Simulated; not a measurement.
# Single-point calculation, with input and output: CH$_{4}$AlCl$_{2}$F

The run: single-point calculation of CH$_{4}$AlCl$_{2}$F. Method and program: RKS PBE0-D4/def2-TZVPP.

The geometry is the product side of a reaction. The reaction was set up to form Al1–F6 and C2–H5 and to break Al1–C2 and H5–F6 (atoms counted from 1 in the order of the input); sticks are drawn by distance alone. The geometry comes from this level: PBE0-D4/def2-TZVP.

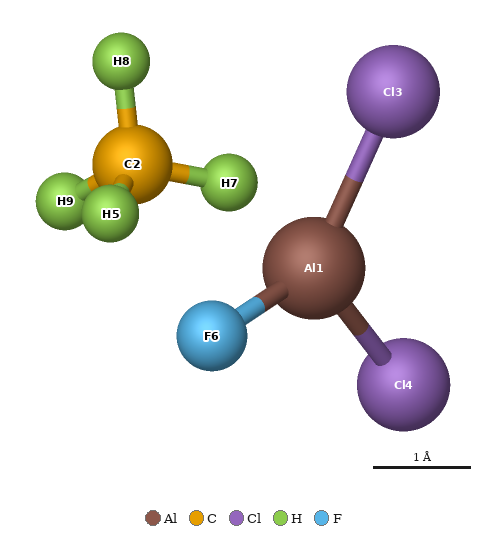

Figure 1. The structure (ball-and-stick view, seen at a tilt; atoms are numbered from 1 in the order of the input). Sticks mark near contacts. Bond lengths as drawn: Al–Cl 2.08 Å, Al–F 1.64 Å and C–H 1.09 to 1.10 Å.

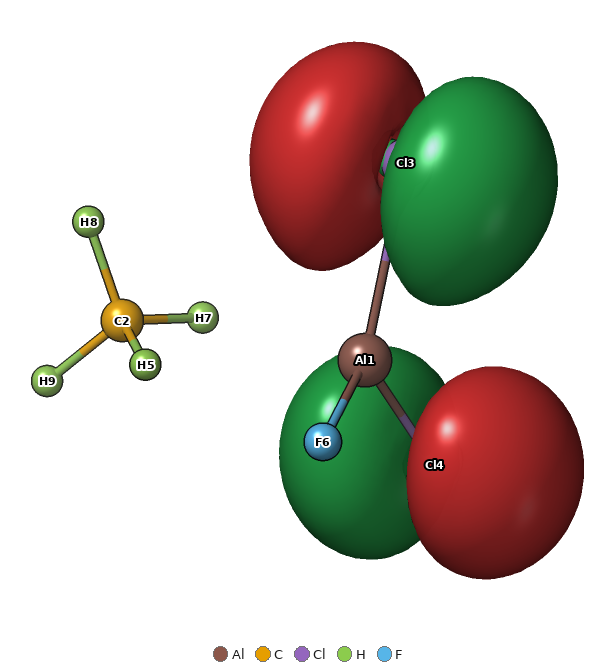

Figure 2. The HOMO−1 at ±0.1 Å⁻³ᐟ² (green and red are the two phases), seen at a tilt. Its energy is −9.56 eV.

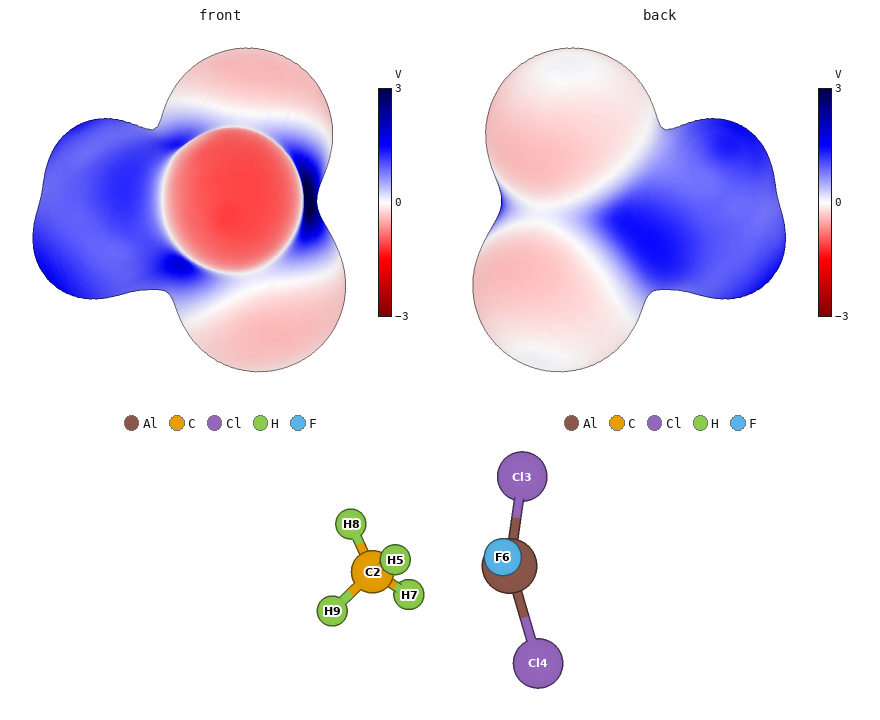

Figure 3. The electrostatic potential painted on the density surface at 0.002 e/bohr³, seen face on and from behind; the colour scale runs from red (negative) to blue (positive). The bare structure is drawn below in the same view. A positive charge is drawn to the negative regions and a negative charge to the positive ones.

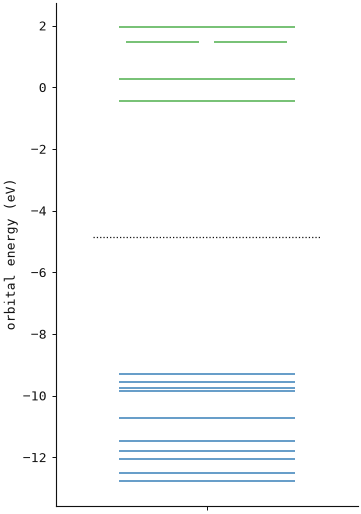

Figure 4. Orbital energies near the frontier; the dotted line parts filled from empty levels, and levels within 0.02 eV of each other stand side by side. Highest filled −9.29 eV, lowest empty −0.44 eV, 8.85 eV apart.

These pictures come from the run below.

## The input
```yaml
crystal:
  periodic: [false, false, false]
  atoms:
    - {symbol: Al, position_ang: [0.308476, -1.337019, 0.330069]}
    - {symbol: C, position_ang: [-0.207379, 1.177113, -0.330120]}
    - {symbol: Cl, position_ang: [-1.378906, -2.080718, -0.627894]}
    - {symbol: Cl, position_ang: [0.348517, -1.153778, 2.401412]}
    - {symbol: H, position_ang: [0.647389, 0.627351, -0.745685]}
    - {symbol: F, position_ang: [1.744219, -1.383860, -0.465049]}
    - {symbol: H, position_ang: [-0.672636, 0.726690, 0.555888]}
    - {symbol: H, position_ang: [-0.964936, 1.277159, -1.103421]}
    - {symbol: H, position_ang: [0.175256, 2.146962, -0.015200]}
basis:
  gaussian: {orbitals: def2-TZVPP}
hamiltonian: {xc: pbe0, dispersion: d4}
output: {orbitals: {seedname: orbitals}}
```

Launched with:
```bash
dft run in.yaml --threads 4 --pin off --events-out ev --progress --plain --max-ram 9574MiB
```

## Log
```
Functional definition: PBE0
  name "PBE0"
  cite "Adamo & Barone, J. Chem. Phys. 110, 6158 (1999) doi:10.1063/1.478522"
  cite "Perdew, Burke & Ernzerhof, Phys. Rev. Lett. 77, 3865 (1996) doi:10.1103/PhysRevLett.77.3865"
  parent pbe
  parameter a = 0.25
  parameter kappa = 0.804
  parameter beta = 0.06672455060314922
  exchange = (1 - a)*pbe_x(kappa = kappa, mu = beta*pi^2/3) + a*exact_x
  correlation = pbe_c(beta = beta)
1522 factors; their error is unknown
mean field evaluation 1: about -35448.8155 eV, gradient 5.7e1 eV
mean field evaluation 2: about -35445.6647 eV, gradient 7.3e1 eV
mean field evaluation 4: about -35454.8189 eV, gradient 1.8e0 eV
mean field evaluation 8: about -35454.9054 eV, gradient 3.5e-2 eV
mean field -35454.90538614 eV, -1302.9437407428 hartree, gradient 2.2e-5 eV, S^2 0.000000; 0 other end points of the search recorded, 0 dependent functions left out
reference -35454.90541845 eV, -1302.9437419299 hartree; 33, 33 occupied and 211, 211 virtual orbitals, 1522 factors
Total energy: -35455.08878121 eV, -1302.9504803870 hartree
```

## Key numbers

| quantity | value |
| --- | --- |
| outcome | converged |
| total energy | −35455.0888 eV |
| mean-field energy | −35454.9054 eV |
| dispersion energy | −0.1834 eV |
| SCF solution under orbital rotations | stable |
| HOMO | −9.29 eV |
| LUMO | −0.44 eV |
| hardware | 4 threads of Arm Neoverse V1, 23 GiB of memory available, shared host |
| wall time | 3.3 s (CPU time 12 s) |
| peak memory | 0.69 GiB |
